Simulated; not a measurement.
## TiAl: single-point calculation

System: TiAl (P4/mmm, 16 atoms in the cell).
Method: DFT, PBE, plane waves, PAW, no spin polarisation.

The structure derives from a Materials Project entry.

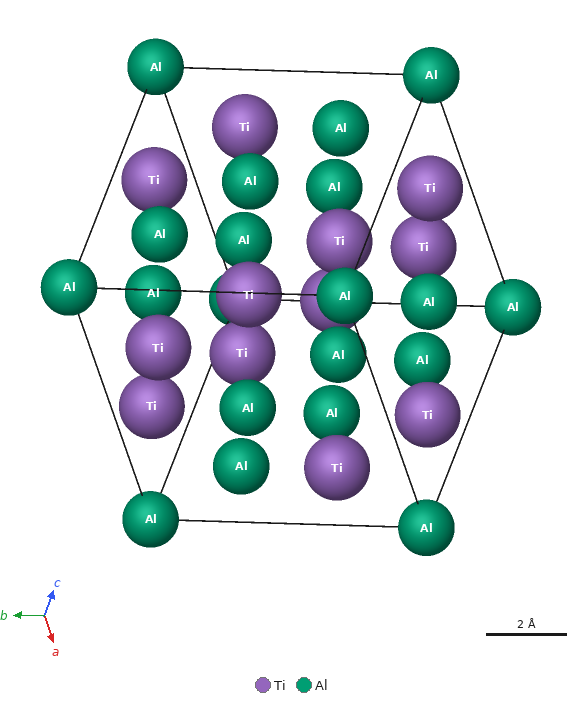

Fig. 1: The structure (spheres-only view of the cell of the calculation, seen at an oblique angle). An atom can appear more than once, as a periodic image.

### Input
```yaml
crystal:
  lattice:
    - [0.0, -5.6432814777, 4.0782742132]
    - [-5.6432814777, 0.0, -4.0782742132]
    - [5.6432814777, 0.0, -4.0782742132]
  atoms:
    - { symbol: Ti, position: [0.25, 0.0, 0.75] }
    - { symbol: Ti, position: [0.75, 0.25, 0.0] }
    - { symbol: Ti, position: [0.25, 0.25, 0.5] }
    - { symbol: Ti, position: [0.25, 0.75, 0.0] }
    - { symbol: Ti, position: [0.75, 0.0, 0.25] }
    - { symbol: Ti, position: [0.75, 0.5, 0.75] }
    - { symbol: Ti, position: [0.25, 0.5, 0.25] }
    - { symbol: Ti, position: [0.75, 0.75, 0.5] }
    - { symbol: Al, position: [0.0, 0.0, 0.0] }
    - { symbol: Al, position: [0.5, 0.25, 0.25] }
    - { symbol: Al, position: [0.0, 0.25, 0.75] }
    - { symbol: Al, position: [0.0, 0.75, 0.25] }
    - { symbol: Al, position: [0.5, 0.0, 0.5] }
    - { symbol: Al, position: [0.5, 0.5, 0.0] }
    - { symbol: Al, position: [0.0, 0.5, 0.5] }
    - { symbol: Al, position: [0.5, 0.75, 0.75] }
  symmetry: { detect: false }
basis:
  ecutwfc: 420
  xc_grid: 2
kpoints:
  mp_grid: { grid: [7, 7, 7], shift: [0.0, 0.0, 0.0] }
hamiltonian:
  xc: pbe
scf:
  occupations: { method: gaussian, width: 0.1 }
  convergence: { dr2_threshold: 1.0e-06 }
output:
  forces: true
  eigenvalues: true
  stress: true
```

Machine: 4 threads of Intel Xeon (Granite Rapids), 32 GiB of memory available, shared host.

Run as:
```bash
dft run input.yaml --threads 4 --pin off --max-ram 10240MiB --backend cpu --events-out ev --progress --plain --runs-dir out
```

### Output
```
Warning: scf.convergence.dr2_threshold = 1e-6 eV is looser than this run's default, which is 1e-7 eV or tighter. The error in the forces grows as the threshold's square root, so leave the key out unless less accurate forces are enough
Warning: output.stress: scf.convergence.dr2_threshold = 1e-6 eV is looser than the 1.6e-9 eV advised for a printed stress (1e-10 eV for each atom of the cell: 16). What an SCF threshold leaves in a stress goes as its square root, and in the free energy as the threshold itself, and one threshold admits the most on a small cell: of the crystals measured, under no hybrid functional and no lock of the moments, on runs that ended without the residual-converged pass, on stresses that held no estimate of that error, the worst erred by over 100 MPa in a component at 1e-7 eV an atom and by under 5 at 1e-10. Set scf.convergence.dr2_threshold to 1.6e-9 eV or tighter. The threshold is an SCF's pass mark: one that does not reach it within its budget of iterations ends unconverged, or closes short of it on a stop that the run arms, and scf.convergence.dr2_threshold's page says what that costs each kind of run
Engine: dft, x86_64-unknown-linux-gnu
Pseudopotentials: kind: paw
Pseudopotential: Ti, paw, valence charge 12, recommended cutoff 420 eV (normal), Ti.paw
Pseudopotential: Al, paw, valence charge 3, recommended cutoff 420 eV (normal), Al.paw
Functional definition: PBE
  parameter kappa = 0.804
  parameter beta = 0.06672455060314922
  exchange = pbe_x(kappa = kappa, mu = beta*pi^2/3)
  correlation = pbe_c(beta = beta)
Crystal: 16 atoms, lattice volume = 259.759 Å³
Basis set: ecut = 420 eV, 5097 PW (Γ), exchange–correlation on 96×96×96 points (8 copies of the dense FFT grid, shifted against one another)
Bands: 76, of which v1, the nominal top of the filled ones, is band 60 counted from 1 (59 counted from 0)
Symmetry: 1 space group operations
k-points: 172 of 343 (time reversal used)
Non-local potential: Ti, projectors of the file, l = 0: 3, l = 1: 2, l = 2: 3, l = 3: 1
Non-local potential: Al, projectors of the file, l = 0: 2, l = 1: 2, l = 2: 1
PAW form: soft (Blöchl's): semilocal exchange-correlation on the pseudo side does not see the compensation charge
PAW one-centre angular grid: Ti, 590 points (default); XC on 64 Gauss nodes
PAW one-centre angular grid: Al, 110 points (default); XC on 64 Gauss nodes
Initial density: superposition of atomic densities (neutral atoms: chi_scale 0, normalization atom), corrected by the library's trained network
Initial wavefunctions: pseudopotential atomic-orbital guess
Functional: x = pbe(κ = 0.804, μ = 0.2195149727645171), c = pbe(β = 0.06672455060314922)
SCF iter   1: F=—  HF=-24303.880716 eV  |F-HF|=—  |Δ(HF+E_count)|=         —  Δρ=3.69e-3  dr2=3.03e-2  ethr=1.77e-3  ⟨swp⟩=6.1  Hψ=54130  notcnv=0
preconditioner: auto → Kerker (q_TF=auto, 2.399 Å⁻¹)  [metal: Δε(μ)=0.002 eV  Ē_g=3.940 eV  σ=0.100 eV  W_gap=0.01  n_scr=54 (ndim 8)  ℏωp=17.2 eV  f_vac=0.000  D(μ)=13.16/eV (n_scr^D=134)]
SCF iter   2: F=—  HF=-24303.878498 eV  |F-HF|=—  |Δ(HF+E_count)|=   2.22e-3  Δρ=1.84e-3  dr2=5.26e-3  ethr=2.52e-5  ⟨swp⟩=2.0  Hψ=17518  notcnv=0
SCF iter   3: F=—  HF=-24303.878725 eV  |F-HF|=—  |Δ(HF+E_count)|=   2.27e-4  Δρ=5.10e-4  dr2=6.32e-4  ethr=4.38e-6  ⟨swp⟩=2.6  Hψ=19485  notcnv=0
SCF iter   4: F=—  HF=-24303.878888 eV  |F-HF|=—  |Δ(HF+E_count)|=   1.63e-4  Δρ=9.97e-5  dr2=1.73e-5  ethr=5.27e-7  ⟨swp⟩=2.0  Hψ=15833  notcnv=0
iter 5 did not close the SCF: its close was put off for the readings that it lacked (scf_convergence_deferred on its scf_iter line)
SCF iter   5: F=-24303.878891 eV  HF=-24303.878891 eV  |F-HF|=1.95e-8  |Δ(HF+E_count)|=   3.08e-6  Δρ=1.80e-5  dr2=4.01e-7  ethr=1.44e-8  ⟨swp⟩=2.0  Hψ=16504  notcnv=0
SCF iter   6: F=-24303.878891 eV  HF=-24303.878891 eV  |F-HF|=1.74e-9  |Δ(HF+E_count)|=   1.01e-7  Δρ=1.93e-6  dr2=8.77e-9  ethr=3.34e-10  ⟨swp⟩=7.1  Hψ=48902  notcnv=0
SCF 1 converged in 6 iterations: F = -24303.878891 eV  dr2 = 8.77e-9
  greatest PAW one-centre occupation: 0.999 electrons in one spin orbital (limit 2), on the Ti atom at site 4 (counted from 0), in its partial waves of l = 0
SCF converged after 6 iterations
Free energy (F): -24303.878891 eV
Harris-Foulkes:  -24303.878891 eV  (|F-HF|=1.74e-9)
Internal energy: -24303.813012 eV  (E = F + TS)
E sigma→0 (E₀):  -24303.845952 eV
Entropy (-TS):   -0.065879 eV (-4.117 meV/atom)
Fermi energy:    10.970563 eV
--- Per-component energies (eV) ---
  E_band       = -1318.883265
  E_kinetic    = 2371.479236
  E_local      = -8625.230728  (includes V_loc(G=0)·N_el)
  E_nonlocal   = 152.833701
  E_hartree    = 3698.495869
  E_xc         = -1101.901622
  E_vxc        = -1212.891031  (∫ρ·V_xc dr)
  E_paw        = -12124.316932  (= ΣΔE_a)
  E_vpaw       = -1402.062242  (= ΣTr[D̂ρ^β])
  E_aug_tail   = 0.000998  (compensation charges beyond the density's cutoff)
  E_ewald      = -8675.173535
  E_smearing   = -0.065879  (= −TS)
  E_closure    = 0.000000  (closes the sum)
  Σ components = -24303.878891   (vs F -24303.878891, Δ=0.00e0)
--- Forces (eV/Å), atoms counted from 1 ---
  atom   1  Ti    -0.00000196     0.00000150    -0.00000000
  atom   2  Ti     0.00000065     0.00000051     0.00000003
  atom   3  Ti    -0.00000016     0.00000093    -0.00000000
  atom   4  Ti     0.00000017    -0.00000083     0.00000001
  atom   5  Ti    -0.00000046    -0.00000153     0.00000018
  atom   6  Ti     0.00000057     0.00000141    -0.00000015
  atom   7  Ti     0.00000179    -0.00000136    -0.00000003
  atom   8  Ti    -0.00000066    -0.00000056    -0.00000005
  atom   9  Al     0.00000088    -0.00000046    -0.00000069
  atom  10  Al     0.00000067     0.00000069    -0.00000031
  atom  11  Al    -0.00000080    -0.00000047     0.00000068
  atom  12  Al    -0.00000043    -0.00000018    -0.00000111
  atom  13  Al    -0.00000027     0.00000006    -0.00000008
  atom  14  Al    -0.00000077     0.00000065     0.00000034
  atom  15  Al     0.00000016    -0.00000024     0.00000043
  atom  16  Al     0.00000053     0.00000002     0.00000074
  max |Σ_I F_I| component: 1.30e-7 eV/Å
--- Stress (GPa, compression-positive) ---
        0.020930       0.000000      -0.000000
        0.000000       0.020933      -0.000000
       -0.000000      -0.000000      -0.088161
  P = ⅓ Tr σ = -0.0154 GPa (-0.154 kbar)
--- Band table (eV; the first three rows and the last of 172) ---
  k-point 0: bands = ["-45.6287", "-45.5703", "-45.5703", "-45.5703", "-45.5703", "-45.5700", "-45.5700", "-45.5135", "-22.0696", "-22.0696", "-22.0305", "-22.0016", "-22.0016", "-21.9864", "-21.9864", "-21.9864", "-21.9864", "-21.9724", "-21.9724", "-21.9187", "-21.8118", "-21.8118", "-21.8118", "-21.8118", "-21.7979", "-21.7979", "-21.7979", "-21.7979", "-21.5911", "-21.5911", "-21.5489", "-21.5489", "1.9360", "5.1731", "5.1731", "5.1731", "5.1731", "6.4145", "6.4145", "6.4521", "6.4521", "7.7940", "7.9813", "7.9813", "7.9813", "7.9813", "9.1004", "9.2635", "9.2635", "10.1262", "10.3767", "10.3767", "10.3767", "10.3767", "10.5128", "10.5128", "10.5755", "10.5766", "10.7183", "10.7183", "10.7603", "10.7603", "11.6358", "11.6358", "11.6358", "11.6358", "12.2492", "12.2492", "12.2492", "12.2492", "12.5075", "12.5075", "12.5075", "12.5075", "12.7005", "12.7005"]
  k-point 1: bands = ["-45.6272", "-45.5831", "-45.5702", "-45.5702", "-45.5700", "-45.5700", "-45.5575", "-45.5149", "-22.0628", "-22.0628", "-22.0298", "-21.9990", "-21.9972", "-21.9965", "-21.9857", "-21.9857", "-21.9731", "-21.9731", "-21.9727", "-21.9206", "-21.8632", "-21.8632", "-21.8566", "-21.8434", "-21.7656", "-21.7522", "-21.7469", "-21.7469", "-21.5971", "-21.5963", "-21.5552", "-21.5552", "2.0327", "4.6335", "5.1412", "5.1412", "5.6455", "5.9016", "5.9016", "7.0538", "7.0538", "7.6157", "7.7722", "8.1214", "8.1214", "8.4647", "8.9064", "9.3149", "9.3149", "9.7843", "9.9912", "10.1547", "10.1572", "10.2363", "10.2363", "10.6636", "10.7008", "10.7176", "10.7176", "10.8142", "11.2206", "11.3250", "11.4365", "11.5456", "11.5456", "11.8594", "11.8866", "11.9658", "11.9658", "12.0212", "12.6871", "12.6871", "12.7013", "12.7599", "12.7599", "12.7719"]
  k-point 2: bands = ["-45.6228", "-45.5954", "-45.5702", "-45.5702", "-45.5700", "-45.5700", "-45.5454", "-45.5190", "-22.0428", "-22.0428", "-22.0278", "-22.0097", "-21.9841", "-21.9837", "-21.9837", "-21.9815", "-21.9750", "-21.9750", "-21.9589", "-21.9260", "-21.9184", "-21.9184", "-21.8978", "-21.8865", "-21.7203", "-21.7087", "-21.6928", "-21.6928", "-21.6146", "-21.6118", "-21.5740", "-21.5740", "2.3170", "4.0038", "5.0901", "5.0901", "5.4933", "5.4933", "6.1263", "7.5153", "7.6159", "7.7171", "7.7171", "8.4656", "8.4656", "8.4806", "8.8434", "9.2407", "9.4062", "9.4062", "9.7302", "9.8176", "9.8176", "9.8314", "10.2409", "10.7359", "10.7359", "10.7417", "10.8264", "10.8368", "11.3464", "11.3464", "11.3931", "11.5291", "11.5508", "11.8289", "11.8986", "11.8986", "12.1924", "12.3729", "12.6463", "12.6463", "12.8407", "12.8558", "12.8558", "12.8966"]
  k-point 171: bands = ["-45.6176", "-45.5928", "-45.5928", "-45.5810", "-45.5593", "-45.5478", "-45.5478", "-45.5241", "-22.0564", "-22.0226", "-22.0142", "-22.0069", "-22.0069", "-21.9859", "-21.9848", "-21.9848", "-21.9811", "-21.9646", "-21.9611", "-21.9611", "-21.9309", "-21.9180", "-21.8267", "-21.8267", "-21.7835", "-21.7835", "-21.6832", "-21.6359", "-21.6215", "-21.6215", "-21.5831", "-21.5568", "2.5117", "4.1594", "4.1594", "4.4585", "6.2374", "6.2374", "6.5895", "7.0225", "7.5659", "7.6697", "7.6697", "8.6114", "8.7041", "8.7291", "8.9707", "8.9707", "9.1173", "9.1173", "9.3931", "9.4790", "9.6626", "10.2888", "10.5187", "10.5187", "10.5407", "10.7044", "11.0030", "11.0030", "11.0734", "11.1152", "11.5649", "11.5649", "11.6882", "12.0160", "12.0160", "12.1070", "12.1070", "12.2198", "12.3210", "12.5147", "12.9724", "13.0343", "13.0343", "13.0860"]
```

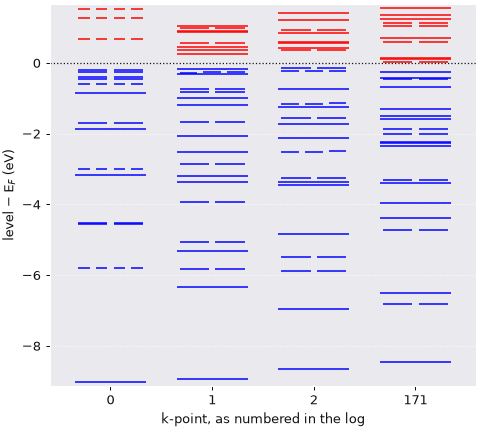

Fig. 2: Kohn–Sham levels near the Fermi level (dotted) at the few k-points that the log prints; levels within 0.02 eV of each other stand side by side. The system is metallic on the full mesh.

### Results in brief

```json
{"quantity": "outcome", "value": "converged"}
{"quantity": "space group (tolerance 0.01 Å)", "value": "P4/mmm (123)"}
{"quantity": "electrons treated", "value": "120"}
{"quantity": "free energy", "value": "−24303.8789 eV"}
{"quantity": "Fermi energy", "value": "10.971 eV"}
{"quantity": "gap on the k-point mesh", "value": "none (metallic)"}
{"quantity": "pressure", "value": "−0.02 GPa"}
{"quantity": "largest force (length of the vector)", "value": "under 0.001 eV/Å"}
{"quantity": "wall time", "value": "37 s (CPU time 2.4 min)"}
{"quantity": "peak memory", "value": "2.5 GiB"}
```

Settings chosen away from the usual ones: crystal.symmetry set to {"detect": false}; scf.convergence.dr2_threshold set to 1e-06. The program warns: the SCF threshold is loose for the printed forces; the SCF threshold is looser than advised for the printed stress.
